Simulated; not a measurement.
# Single-point calculation of Au

- system: Au (5 atoms in the cell)
- method: DFT PBE, scalar-relativistic, plane waves, PAW, no spin polarisation

The structure derives from a Materials Project entry. It belongs to a series of runs on one base structure; here: band edges of the strained film's bulk. Figures and captions count atoms from 1; the log counts them from 0 in places.

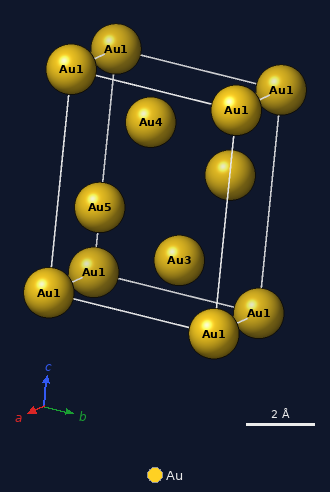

The structure (spheres-only view of the reduced cell, seen slightly off an axis; atoms are numbered from 1 in the order of the input).

### The input
```yaml
crystal:
  lattice:
    - [6.6192454302, -2.97728e-05, 0.0149590976]
    - [-2.97728e-05, 6.6192098934, 0.0263482029]
    - [-1.981110712, -0.6537042738, 2.0421055589]
  atoms:
    - { symbol: Au, position: [0.0, 0.0, 0.0] }
    - { symbol: Au, position: [0.2, 0.4, 0.0] }
    - { symbol: Au, position: [0.4, 0.8, 0.0] }
    - { symbol: Au, position: [0.6, 0.2, 0.0] }
    - { symbol: Au, position: [0.8, 0.6, 0.0] }
basis:
  ecutwfc: 420
kpoints:
  mp_grid: { grid: [5, 5, 17] }
hamiltonian:
  xc: pbe
scf:
  occupations: { method: gaussian, width: 0.1 }
output:
  forces: true
  stress: true
  eigenvalues: true
```

Launch command:
```bash
dft run input.yaml --threads 8 --pin off --max-ram 20480MiB --backend cpu --events-out ev --progress --plain --runs-dir out
```

### Log
```
Engine: dft, aarch64-unknown-linux-gnu
Pseudopotentials: kind: paw
Pseudopotential: Au, paw, valence charge 19, recommended cutoff 420 eV (normal), Au.paw
Functional definition: PBE
  parameter kappa = 0.804
  parameter beta = 0.06672455060314922
  exchange = pbe_x(kappa = kappa, mu = beta*pi^2/3)
  correlation = pbe_c(beta = beta)
Crystal: 5 atoms, lattice volume = 89.783 Å³
Basis set: ecut = 420 eV, 1741 PW (Γ), exchange–correlation on 90×90×40 points (8 copies of the dense FFT grid, shifted against one another)
Bands: 57, of which v1, the nominal top of the filled ones, is band 48 counted from 1 (47 counted from 0)
Symmetry: 10 space group operations
Space group: P-1 (ITA 2), of the structure as read, at distance tolerance 4.5e-5 Å
k-points: 213 of 425
Non-local potential: Au, projectors of the file, l = 0: 3, l = 1: 2, l = 2: 2, l = 3: 1
PAW form: soft (Blöchl's): semilocal exchange-correlation on the pseudo side does not see the compensation charge
PAW one-centre angular grid: Au, 590 points (default); XC on 64 Gauss nodes
Initial density: superposition of atomic densities (neutral atoms: chi_scale 0, normalization atom), corrected by the library's trained network
Initial wavefunctions: pseudopotential atomic-orbital guess
Functional: x = pbe(κ = 0.804, μ = 0.2195149727645171), c = pbe(β = 0.06672455060314922)
SCF iter   1: F=—  HF=-65746.651447 eV  |F-HF|=—  |Δ(HF+E_count)|=         —  Δρ=1.49e-3  dr2=3.29e-4  ethr=1.77e-3  ⟨swp⟩=5.7  Hψ=39105  notcnv=0  defer=166
preconditioner: auto → Kerker (q_TF=auto, 2.754 Å⁻¹)  [metal: Δε(μ)=0.049 eV  Ē_g=10.120 eV  σ=0.100 eV  W_gap=0.27  n_scr=30 (ndim 8)  ℏωp=29.1 eV  f_vac=0.000  D(μ)=1.20/eV (n_scr^D=6)]
SCF iter   2: F=—  HF=-65746.655106 eV  |F-HF|=—  |Δ(HF+E_count)|=   3.66e-3  Δρ=8.49e-4  dr2=1.25e-4  ethr=3.47e-7  ⟨swp⟩=2.9  Hψ=28153  notcnv=0  defer=210
SCF iter   3: F=—  HF=-65746.655558 eV  |F-HF|=—  |Δ(HF+E_count)|=   4.52e-4  Δρ=5.87e-5  dr2=1.94e-6  ethr=1.32e-7  ⟨swp⟩=2.0  Hψ=17325  notcnv=0  defer=210
SCF iter   4: F=—  HF=-65746.655531 eV  |F-HF|=—  |Δ(HF+E_count)|=   2.63e-5  Δρ=1.92e-5  dr2=3.40e-7  ethr=2.04e-9  ⟨swp⟩=1.1  Hψ=11545  notcnv=0  defer=210
iter 5 did not close the SCF: its close was put off for the readings that it lacked (scf_convergence_deferred on its scf_iter line)
SCF iter   5: F=-65746.655531 eV  HF=-65746.655531 eV  |F-HF|=1.03e-8  |Δ(HF+E_count)|=   8.85e-9  Δρ=6.03e-6  dr2=2.77e-8  ethr=3.58e-10  ⟨swp⟩=1.0  Hψ=11456  notcnv=0  defer=210
SCF iter   6: F=-65746.655531 eV  HF=-65746.655531 eV  |F-HF|=3.78e-10  |Δ(HF+E_count)|=   1.19e-8  Δρ=1.07e-6  dr2=8.83e-10  ethr=2.91e-11  ⟨swp⟩=6.6  Hψ=46899  notcnv=0
SCF 1 converged in 6 iterations: F = -65746.655531 eV  dr2 = 8.83e-10
  greatest PAW one-centre occupation: 1.000 electrons in one spin orbital (limit 2), on the Au atom at site 4 (counted from 0), in its partial waves of l = 0
SCF converged after 6 iterations
Free energy (F): -65746.655531 eV
Harris-Foulkes:  -65746.655531 eV  (|F-HF|=3.78e-10)
Internal energy: -65746.649514 eV  (E = F + TS)
E sigma→0 (E₀):  -65746.652523 eV
Entropy (-TS):   -0.006017 eV (-1.203 meV/atom)
Fermi energy:    19.241190 eV
--- Per-component energies (eV) ---
  E_band       = -1146.884126
  E_kinetic    = 3020.522130
  E_local      = -8909.154500  (includes V_loc(G=0)·N_el)
  E_nonlocal   = 371.855906
  E_hartree    = 3775.836518
  E_xc         = -1138.329888
  E_vxc        = -1373.826110  (∫ρ·V_xc dr)
  E_paw        = -48533.735298  (= ΣΔE_a)
  E_vpaw       = -1807.960282  (= ΣTr[D̂ρ^β])
  E_aug_tail   = 0.007022  (compensation charges beyond the density's cutoff)
  E_ewald      = -14333.651404
  E_smearing   = -0.006017  (= −TS)
  E_closure    = -0.000000  (closes the sum)
  Σ components = -65746.655531   (vs F -65746.655531, Δ=0.00e0)
--- Forces (eV/Å), atoms counted from 1 ---
  atom   1  Au     0.00000000    -0.00000000     0.00000000
  atom   2  Au     0.00000000     0.00000000     0.00000000
  atom   3  Au     0.00000000     0.00000000     0.00000000
  atom   4  Au     0.00000000    -0.00000000     0.00000000
  atom   5  Au     0.00000000     0.00000000     0.00000000
  max |Σ_I F_I| component: 5.80e-26 eV/Å
--- Stress (GPa, compression-positive) ---
        0.020313      -0.018428       0.007111
       -0.018428       0.068480       0.018918
        0.007111       0.018918       0.006289
  P = ⅓ Tr σ = 0.0317 GPa (0.317 kbar)
--- Band table (eV; the first three rows and the last of 213) ---
  k-point 0: bands = ["-86.0312", "-86.0230", "-86.0230", "-86.0212", "-86.0212", "-37.5535", "-37.5535", "-37.5234", "-37.5234", "-37.4658", "-37.4658", "-37.4472", "-37.4472", "-37.4367", "-37.4367", "-37.4343", "-37.4343", "-37.4007", "-37.3970", "-37.3954", "9.9053", "12.9450", "12.9450", "13.1733", "13.1733", "14.1044", "14.1044", "14.3303", "14.3303", "14.7485", "14.7547", "14.8231", "14.8231", "14.9383", "15.3993", "15.3993", "15.5060", "15.5060", "15.7376", "15.7376", "16.1059", "16.2893", "17.0378", "17.0378", "17.2127", "17.2127", "17.8086", "17.8086", "20.7412", "20.7412", "22.9499", "22.9499", "27.2156", "27.2156", "30.3441", "30.3441", "33.0195"]
  k-point 1: bands = ["-86.0308", "-86.0232", "-86.0226", "-86.0217", "-86.0206", "-37.5507", "-37.5506", "-37.5349", "-37.5141", "-37.4744", "-37.4577", "-37.4538", "-37.4469", "-37.4416", "-37.4351", "-37.4346", "-37.4307", "-37.4062", "-37.3995", "-37.3983", "10.0642", "12.9693", "12.9709", "13.0801", "13.3184", "13.7576", "14.2036", "14.3928", "14.4685", "14.7551", "14.7982", "14.8221", "14.8748", "14.9859", "15.1597", "15.3290", "15.4744", "15.5866", "15.7361", "16.0617", "16.1414", "16.2084", "16.8323", "16.9274", "17.1109", "17.1953", "17.5908", "18.4887", "19.6614", "22.0871", "22.1556", "23.9766", "25.6475", "28.9389", "29.7350", "31.1838", "32.2267"]
  k-point 2: bands = ["-86.0295", "-86.0231", "-86.0223", "-86.0221", "-86.0202", "-37.5436", "-37.5431", "-37.5423", "-37.5149", "-37.4840", "-37.4548", "-37.4536", "-37.4509", "-37.4491", "-37.4345", "-37.4317", "-37.4316", "-37.4230", "-37.4067", "-37.4058", "10.5293", "12.9964", "13.0190", "13.0367", "13.5127", "13.6813", "14.0504", "14.4094", "14.4698", "14.6215", "14.8588", "14.9182", "15.0150", "15.0219", "15.0254", "15.1870", "15.5006", "15.5217", "15.9871", "16.0547", "16.2442", "16.2494", "16.6048", "16.9449", "17.0362", "17.2468", "17.5875", "18.8022", "19.3026", "21.4087", "23.8904", "24.3266", "25.2134", "29.1470", "29.7272", "31.0896", "31.4625"]
  k-point 212: bands = ["-86.0289", "-86.0240", "-86.0230", "-86.0224", "-86.0207", "-37.5460", "-37.5431", "-37.5361", "-37.5191", "-37.4642", "-37.4634", "-37.4558", "-37.4466", "-37.4402", "-37.4319", "-37.4268", "-37.4235", "-37.4196", "-37.4111", "-37.4017", "10.8135", "12.3696", "12.8504", "12.9804", "13.1495", "13.2976", "14.1987", "14.4709", "14.5351", "14.6547", "14.7754", "14.8548", "14.9781", "15.0021", "15.1806", "15.5776", "15.7251", "15.8000", "15.9245", "16.1099", "16.3625", "16.5247", "16.7433", "17.1026", "17.1047", "17.1710", "17.3274", "18.3711", "18.5396", "18.7867", "25.7070", "25.7491", "27.1881", "28.0714", "29.7163", "29.9091", "29.9977"]
```

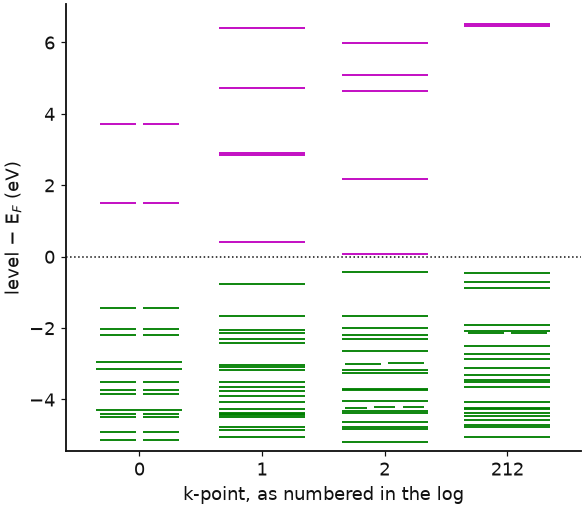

Kohn–Sham levels near the Fermi level (dotted) at the few k-points that the log prints; levels within 0.02 eV of each other stand side by side. The system is metallic on the full mesh.

### Key numbers

```tsv
quantity	value
outcome	converged
space group (tolerance 0.01 Å)	C2/m (12)
electrons treated	95
free energy	−65746.6555 eV
Fermi energy	19.241 eV
gap on the k-point mesh	none (metallic)
pressure	0.03 GPa
largest force (length of the vector)	under 0.001 eV/Å
hardware	8 threads of Arm Neoverse V2, 24 GiB of memory available, shared host
wall time	5.7 s (CPU time 42 s)
peak memory	0.98 GiB
```

### Notes

Spin–orbit coupling is left out, which matters for Au.
